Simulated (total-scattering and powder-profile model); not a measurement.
# What X-rays and neutrons weigh differently in Li₃BrO

Li₃BrO (space group Pm3̄m, No. 221); a = 4.056 Å. Both functions were computed from this structure, cut at Q = 40 Å⁻¹.

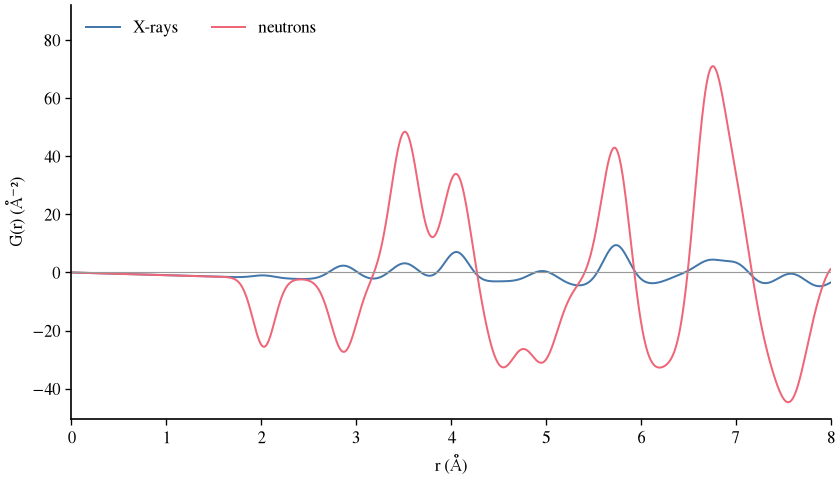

Every pair of atoms contributes at the same distance to both curves, but not with the same weight, since it counts by the product of what both atoms scatter. Br–O pairs, nearest at 3.51 Å, have a weight of 2.59 with X-rays and 20.72 with neutrons (1 would be a pair of average scatterers). X-rays weigh atoms by their electrons (Br 35, O 8 and Li 3), neutrons by nuclear scattering lengths (Br 6.8 fm, O 5.8 fm and Li −1.9 fm).
